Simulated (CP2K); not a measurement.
The calculation's input:

```
&GLOBAL
  PROJECT mo_workfunction
  RUN_TYPE ENERGY_FORCE
  PRINT_LEVEL LOW
&END GLOBAL
&FORCE_EVAL
  METHOD QS
  &DFT
    BASIS_SET_FILE_NAME BASIS_MOLOPT_UZH
    POTENTIAL_FILE_NAME POTENTIAL_UZH
    &MGRID
      CUTOFF 450
      REL_CUTOFF 60
      NGRIDS 5
    &END MGRID
    &QS
      METHOD GPW
      EPS_DEFAULT 1.0E-10
    &END QS
    &KPOINTS
      SCHEME MONKHORST-PACK 8 8 1
      GAMMA_CENTERED T
      SYMMETRY T
      SYMMETRY_BACKEND SPGLIB
    &END KPOINTS
    &SCF
      SCF_GUESS ATOMIC
      EPS_SCF 1.0E-6
      MAX_SCF 100
      ADDED_MOS 46
      CHOLESKY OFF
      EPS_EIGVAL 1.0E-7
      &DIAGONALIZATION ON
        ALGORITHM STANDARD
      &END DIAGONALIZATION
      &MIXING ON
        METHOD BROYDEN_MIXING
        ALPHA 0.2
        BETA 1.5
        NBUFFER 8
      &END MIXING
      &SMEAR ON
        METHOD FERMI_DIRAC
        ELECTRONIC_TEMPERATURE [K] 580.226
      &END SMEAR
    &END SCF
    &XC
      &XC_FUNCTIONAL PBE
      &END XC_FUNCTIONAL
    &END XC
    &PRINT
      &KPOINTS ON
      &END KPOINTS
      &MULLIKEN ON
      &END MULLIKEN
      &MO ON
        ENERGIES T
        OCCUPATION_NUMBERS T
        &EACH
          QS_SCF 0
        &END EACH
        ADD_LAST NUMERIC
      &END MO
      &LOWDIN ON
      &END LOWDIN
      &HIRSHFELD ON
        SHAPE_FUNCTION DENSITY
      &END HIRSHFELD
      &E_DENSITY_CUBE ON
        STRIDE 1
      &END E_DENSITY_CUBE
      &V_HARTREE_CUBE ON
        STRIDE 1
      &END V_HARTREE_CUBE
      &ELF_CUBE ON
        STRIDE 1
      &END ELF_CUBE
    &END PRINT
  &END DFT
  &SUBSYS
    &CELL
      A 3.1420000000 0.0000000000 0.0000000000
      B 0.0000000000 3.1420000000 0.0000000000
      C 0.0000000000 0.0000000000 25.9970000000
      PERIODIC XYZ
    &END CELL
    &COORD
      SCALED
      Mo  0.5000000000 0.5000000000 0.2884948263
      Mo  0.0000000000 0.0000000000 0.3489248759
      Mo  0.5000000000 0.5000000000 0.4093549256
      Mo  0.0000000000 0.0000000000 0.4697849752
      Mo  0.5000000000 0.5000000000 0.5302150248
      Mo  0.0000000000 0.0000000000 0.5906450744
      Mo  0.5000000000 0.5000000000 0.6510751241
      Mo  0.0000000000 0.0000000000 0.7115051737
    &END COORD
    &KIND Mo
      BASIS_SET TZVP-MOLOPT-PBE-GTH-q14
      POTENTIAL GTH-PBE-q14
    &END KIND
    &PRINT
      &ATOMIC_COORDINATES ON
      &END ATOMIC_COORDINATES
      &CELL ON
      &END CELL
    &END PRINT
  &END SUBSYS
  &PRINT
    &FORCES ON
    &END FORCES
  &END PRINT
&END FORCE_EVAL
```

Run with:

```sh
OMP_NUM_THREADS=1 mpirun -n 2 cp2k.psmp -i mo_workfunction.inp -o mo_workfunction.out
```

Not relaxed (largest force 1.6 eV/Å).

Level of theory: Kohn-Sham DFT of a periodic cell, PBE, GTH-PBE with UZH-TZVP basis in CP2K 2026.2.

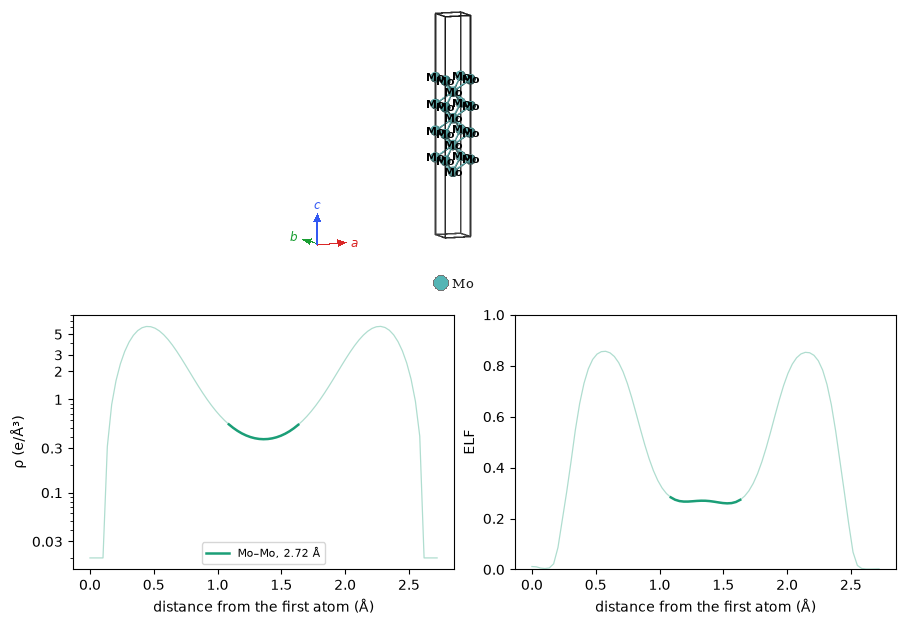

Mo (slab). Valence electron density and electron localisation function along straight lines between neighbouring atoms. Thin, pale parts lie inside the atomic spheres. The structure is drawn too.

The density is the valence pseudo-density of a pseudopotential calculation; it isn't the true density close to the nuclei.

Q: What can be read from the curves?

A: Mo–Mo (2.72 Å): ρ at the midpoint is about 0.37 e/Å³; the ELF is about 0.25 at the midpoint; no localised pair shows between them.

The CP2K run behind this needed 2.6 min (wall time) on 2 MPI ranks of Arm Neoverse V2. The host was shared with other jobs, which can slow a run.
